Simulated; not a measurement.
# C₃H₁₂GaN₃: a spread of methods and bases

Aim: run C₃H₁₂GaN₃ under a spread of inputs, and see what each costs and gives.

The runs use an electronic-structure code, Gaussian basis; the settings change from run to run.

## (1) The relaxed structure

An earlier PBE0-D4 in a triple-zeta def2 set relaxation fixed the geometry.

19 atoms, charge 0, spin multiplicity 1.

Atoms are counted from 1 here; the program's logs count them from 0.

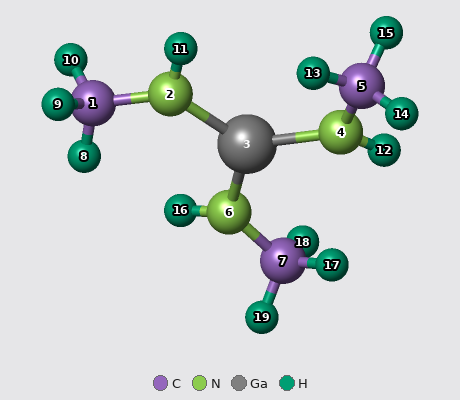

The geometry (carbon purple, nitrogen green, gallium grey, hydrogen teal); atoms are numbered from 1 in the order of the file.

## (2) revPBE0/cc-pVDZ

Options: finite nuclei, D3(BJ) with three-body dispersion, the search for lower states set to full.

Contents of in.yaml:

```yaml
crystal:
  periodic: [false, false, false]
  atoms:
    - {symbol: C, position_ang: [-1.883891, 1.993297, -0.965020]}
    - {symbol: N, position_ang: [-0.969913, 0.911953, -1.240743]}
    - {symbol: Ga, position_ang: [-0.064413, -0.062629, 0.001368]}
    - {symbol: N, position_ang: [1.180573, -1.279162, -0.530264]}
    - {symbol: C, position_ang: [1.558413, -1.562063, -1.893305]}
    - {symbol: N, position_ang: [-0.293054, 0.287232, 1.772788]}
    - {symbol: C, position_ang: [0.448259, -0.311753, 2.855543]}
    - {symbol: H, position_ang: [-1.716669, 2.375010, 0.045652]}
    - {symbol: H, position_ang: [-1.732856, 2.840106, -1.645839]}
    - {symbol: H, position_ang: [-2.941960, 1.702685, -1.029816]}
    - {symbol: H, position_ang: [-1.011749, 0.585670, -2.191404]}
    - {symbol: H, position_ang: [1.520292, -1.959563, 0.128229]}
    - {symbol: H, position_ang: [1.255798, -0.737022, -2.543581]}
    - {symbol: H, position_ang: [2.645196, -1.662338, -2.004051]}
    - {symbol: H, position_ang: [1.100089, -2.476168, -2.296429]}
    - {symbol: H, position_ang: [-1.111349, 0.787101, 2.076922]}
    - {symbol: H, position_ang: [1.377888, -0.744843, 2.476921]}
    - {symbol: H, position_ang: [-0.096667, -1.115616, 3.370353]}
    - {symbol: H, position_ang: [0.736011, 0.428101, 3.612664]}
basis:
  gaussian: {orbitals: cc-pVDZ, nuclear_model: gaussian}
hamiltonian: {xc: {name: revPBE0}, dispersion: d3bjatm}
scf: {lower_state_search: full}
```

Command:

```console
$ dft run in.yaml --threads 2 --pin off --events-out ev --progress --plain --max-ram 32768MiB --backend cpu
```

Log:

```text
Functional definition: revPBE0
  name "revPBE0"
  cite "Zhang & Yang, Phys. Rev. Lett. 80, 890 (1998) doi:10.1103/PhysRevLett.80.890"
  cite "Adamo & Barone, J. Chem. Phys. 110, 6158 (1999) doi:10.1063/1.478522"
  cite "Perdew, Burke & Ernzerhof, Phys. Rev. Lett. 77, 3865 (1996) doi:10.1103/PhysRevLett.77.3865"
  parameter a = 0.25
  parameter kappa = 1.245
  parameter beta = 0.06672455060314922
  exchange = (1 - a)*pbe_x(kappa = kappa, mu = beta*pi^2/3) + a*exact_x
  correlation = pbe_c(beta = beta)
1641 factors; integrals over basis functions are off by at most 1.2e-3 eV
mean field evaluation 1: about -60131.3837 eV, gradient 8.4e1 eV
mean field evaluation 2: about -60131.8075 eV, gradient 8.4e1 eV
mean field evaluation 4: about -60147.2747 eV, gradient 8.6e0 eV
mean field evaluation 8: about -60147.4486 eV, gradient 6.1e-1 eV
mean field evaluation 16: about -60147.4494 eV, gradient 1.5e-5 eV
mean field -60147.44939192 eV, -2210.3779957474 hartree, gradient 1.7e-5 eV, S^2 0.000000; 0 other end points of the search recorded, 0 dependent functions left out
reference -60147.44943609 eV, -2210.3779973706 hartree; 41, 41 occupied and 130, 130 virtual orbitals, 1641 factors
Total energy: -60148.27694111 eV, -2210.4084076192 hartree
```

Run time: 5.5 s. Hardware: 2 threads of AMD EPYC 7R13, shared host.

## (3) PBE0-DH/ANO-RCC-VTZP

Set apart from the defaults: charge +1, multiplicity 2, relativity set to scalar.

in.yaml: that of step 2 with these lines changed.

```diff
@@ -23,4 +23,5 @@
 basis:
-  gaussian: {orbitals: cc-pVDZ, nuclear_model: gaussian}
-hamiltonian: {xc: {name: revPBE0}, dispersion: d3bjatm}
-scf: {lower_state_search: full}
+  gaussian: {orbitals: ANO-RCC-VTZP}
+total_charge: 1
+magnetization: {spin_polarized: true, initial_magnetization: 1}
+hamiltonian: {xc: {name: PBE0-DH}, pseudopotentials: {relativity: scalar}}
```

Command:

```console
$ dft run in.yaml --threads 2 --pin off --events-out ev --progress --plain --max-ram 32768MiB --backend cuda --devices 0, --max-vram 18GiB
```

Log (excerpt; [...] marks lines left out):

```text
Functional definition: PBE0-DH
  name "PBE0-DH"
  cite "Brémond & Adamo, J. Chem. Phys. 135, 024106 (2011) doi:10.1063/1.3604569"
  cite "Perdew, Burke & Ernzerhof, Phys. Rev. Lett. 77, 3865 (1996) doi:10.1103/PhysRevLett.77.3865"
[...]
2269 factors; integrals over basis functions are off by at most 1.2e-3 eV
[...]
mean field -60647.22561204 eV, -2228.7444330765 hartree, gradient 2.2e-6 eV, S^2 0.770029; 5 other end points of the search recorded, 0 dependent functions left out
15 core orbitals not correlated: weight in the atoms' cores, before any rotation towards them, 1.000 or more for the frozen orbitals, at most 0.000 for the correlated occupied ones
reference -60647.22564794 eV, -2228.7444343956 hartree; 26, 25 occupied and 350, 351 virtual orbitals, 2269 factors
second order -53.88347091 eV of doubles, -0.00000000 eV of singles
Total energy: -60653.96108180 eV, -2228.9919570247 hartree
Relativity: scalar
```

Wall time 24 s (1 × H100 (card shared with other runs) with 2 threads of AMD EPYC 7R13, shared host); peak host memory 2.4 GiB.

⟨S²⟩ 0.770.

## (4) B3LYP/6-31G

This run has charge +1, multiplicity 2.

in.yaml: that of step 3 with these lines changed.

```diff
@@ -23,5 +23,6 @@
 basis:
-  gaussian: {orbitals: ANO-RCC-VTZP}
+  gaussian: {orbitals: 6-31G}
 total_charge: 1
 magnetization: {spin_polarized: true, initial_magnetization: 1}
-hamiltonian: {xc: {name: PBE0-DH}, pseudopotentials: {relativity: scalar}}
+hamiltonian: {xc: {name: B3LYP}}
+output: {forces: true}
```

Command:

```console
$ dft run in.yaml --threads 2 --pin off --events-out ev --progress --plain --max-ram 32768MiB --backend cpu
```

Log (excerpt; [...] marks lines left out):

```text
Functional definition: B3LYP
  name "B3LYP"
  cite "Stephens, Devlin, Chabalowski & Frisch, J. Phys. Chem. 98, 11623 (1994) doi:10.1021/j100096a001"
  cite "Becke, Phys. Rev. A 38, 3098 (1988) doi:10.1103/PhysRevA.38.3098"
  cite "Lee, Yang & Parr, Phys. Rev. B 37, 785 (1988) doi:10.1103/PhysRevB.37.785"
  cite "Vosko, Wilk & Nusair, Can. J. Phys. 58, 1200 (1980) doi:10.1139/p80-159"
[...]
1420 factors; integrals over basis functions are off by at most 2.2e-4 eV
[...]
mean field -60138.71883146 eV, -2210.0571535684 hartree, gradient 4.5e-6 eV, S^2 0.762791; 6 other end points of the search recorded, 0 dependent functions left out
[...]
reference -60138.71910769 eV, -2210.0571637199 hartree; 41, 40 occupied and 66, 67 virtual orbitals, 1420 factors
Total energy: -60138.71910769 eV, -2210.0571637199 hartree
[...]
Atom 9 at    -2.941960     1.702685    -1.029816 Å, force    -0.015074    -0.102596    -0.098675 eV/Å
Atom 10 at    -1.011749     0.585670    -2.191404 Å, force     0.069684    -0.074448    -0.468643 eV/Å
Atom 11 at     1.520292    -1.959563     0.128229 Å, force     0.345891    -0.321910     0.473115 eV/Å
Atom 12 at     1.255798    -0.737022    -2.543581 Å, force    -0.014890    -0.006117    -0.006053 eV/Å
Atom 13 at     2.645196    -1.662338    -2.004051 Å, force     0.045994    -0.122359     0.164445 eV/Å
Atom 14 at     1.100089    -2.476168    -2.296429 Å, force     0.008129    -0.155774     0.219530 eV/Å
Atom 15 at    -1.111349     0.787101     2.076922 Å, force    -0.334421     0.326574     0.063189 eV/Å
Atom 16 at     1.377888    -0.744843     2.476921 Å, force     0.069326    -0.032568     0.040474 eV/Å
Atom 17 at    -0.096667    -1.115616     3.370353 Å, force    -0.177828     0.055578    -0.006711 eV/Å
Atom 18 at     0.736011     0.428101     3.612664 Å, force    -0.078637     0.042903     0.016672 eV/Å
Dipole moment:     0.088673    -0.364042    -0.158549 e Å
```

It took 28 s on 2 threads of AMD EPYC 7R13, shared host.

Largest force 1.007 eV/Å, ⟨S²⟩ 0.763.

## (5) B97M-V/def2-mTZVPP

in.yaml: that of step 4 with these lines changed.

```diff
@@ -23,6 +23,4 @@
 basis:
-  gaussian: {orbitals: 6-31G}
-total_charge: 1
-magnetization: {spin_polarized: true, initial_magnetization: 1}
-hamiltonian: {xc: {name: B3LYP}}
+  gaussian: {orbitals: def2-mTZVPP}
+hamiltonian: {xc: {name: B97M-V}}
 output: {forces: true}
```

Launched as before.

Log (excerpt; [...] marks lines left out):

```text
Functional definition: B97M-V
  name "B97M-V"
  cite "Mardirossian & Head-Gordon, J. Chem. Phys. 142, 074111 (2015) doi:10.1063/1.4907719"
  cite "Becke, J. Chem. Phys. 107, 8554 (1997) doi:10.1063/1.475007"
  cite "Vydrov & Van Voorhis, J. Chem. Phys. 133, 244103 (2010) doi:10.1063/1.3521275"
  # Of w^i u^j: cxij and so on, Table III.
[...]
  gx(w, u) = cx00 + cx01*u + cx02*u^2 + (cx10 + cx11*u)*w
  gss(w, u) = css00 + css02*u^2 + css10*w + (css32*w^3 + css42*w^4)*u^2
  gos(w, u) = cos00 + cos01*u + cos03*u^3 + cos10*w + cos32*w^3*u^2
[...]
      + integral(e_c_pw_mod_opposite_spin*gos(b97_w_opposite, b97_u_opposite)) + vv10(b, c)
2085 factors; their error is unknown
[...]
mean field -60147.26392742 eV, -2210.3711800530 hartree, gradient 8.8e-6 eV, S^2 0.000000; 0 other end points of the search recorded, 0 dependent functions left out
[...]
Atom 9 at    -2.941960     1.702685    -1.029816 Å, force     0.132714     0.059120     0.010078 eV/Å
Atom 10 at    -1.011749     0.585670    -2.191404 Å, force    -0.041191     0.068752     0.083252 eV/Å
Atom 11 at     1.520292    -1.959563     0.128229 Å, force    -0.012366     0.034583    -0.109584 eV/Å
Atom 12 at     1.255798    -0.737022    -2.543581 Å, force     0.028985    -0.108903     0.098776 eV/Å
Atom 13 at     2.645196    -1.662338    -2.004051 Å, force    -0.148429     0.009092    -0.001232 eV/Å
Atom 14 at     1.100089    -2.476168    -2.296429 Å, force     0.072946     0.120947     0.035111 eV/Å
Atom 15 at    -1.111349     0.787101     2.076922 Å, force     0.090353    -0.067560     0.025408 eV/Å
Atom 16 at     1.377888    -0.744843     2.476921 Å, force    -0.133755     0.056506     0.037433 eV/Å
Atom 17 at    -0.096667    -1.115616     3.370353 Å, force     0.086788     0.104788    -0.051959 eV/Å
Atom 18 at     0.736011     0.428101     3.612664 Å, force    -0.032495    -0.111940    -0.092376 eV/Å
Dipole moment:    -0.096513    -0.093980     0.002148 e Å
```

Run time: 19 s. Hardware: 2 threads of AMD EPYC 7R13, shared host.

Largest force 0.188 eV/Å, dipole 0.65 D.

## (6) CAM-B3LYP/def2-mTZVP

This run has charge +1, multiplicity 2, finite nuclei.

in.yaml: that of step 5 with these lines changed.

```diff
@@ -23,4 +23,5 @@
 basis:
-  gaussian: {orbitals: def2-mTZVPP}
-hamiltonian: {xc: {name: B97M-V}}
-output: {forces: true}
+  gaussian: {orbitals: def2-mTZVP, nuclear_model: gaussian}
+total_charge: 1
+magnetization: {spin_polarized: true, initial_magnetization: 1}
+hamiltonian: {xc: {name: CAM-B3LYP}}
```

The command is unchanged.

Log (excerpt; [...] marks lines left out):

```text
Functional definition: CAM-B3LYP
  name "CAM-B3LYP"
  cite "Yanai, Tew & Handy, Chem. Phys. Lett. 393, 51 (2004) doi:10.1016/j.cplett.2004.06.011"
  cite "Iikura, Tsuneda, Yanai & Hirao, J. Chem. Phys. 115, 3540 (2001) doi:10.1063/1.1383587"
  cite "Becke, Phys. Rev. A 38, 3098 (1988) doi:10.1103/PhysRevA.38.3098"
  cite "Lee, Yang & Parr, Phys. Rev. B 37, 785 (1988) doi:10.1103/PhysRevB.37.785"
  cite "Vosko, Wilk & Nusair, Can. J. Phys. 58, 1200 (1980) doi:10.1139/p80-159"
[...]
  # Exact exchange under (alpha + beta erf(omega r))/r, Becke's under what is left of 1/r.
[...]
1760 factors; integrals over basis functions are off by at most 1.2e-3 eV
541 factors; integrals over basis functions are off by at most 9.0e-6 eV
[...]
mean field -60148.83761902 eV, -2210.4290121527 hartree, gradient 2.0e-6 eV, S^2 0.780290; 8 other end points of the search recorded, 0 dependent functions left out
reference -60148.83779044 eV, -2210.4290184520 hartree; 41, 40 occupied and 145, 146 virtual orbitals, 1760 factors
Total energy: -60148.83779044 eV, -2210.4290184520 hartree
```

It took 80 s on 2 threads of AMD EPYC 7R13, shared host; peak memory 1.1 GiB.

⟨S²⟩ 0.780.

(Part 1 of 2 ends here.)
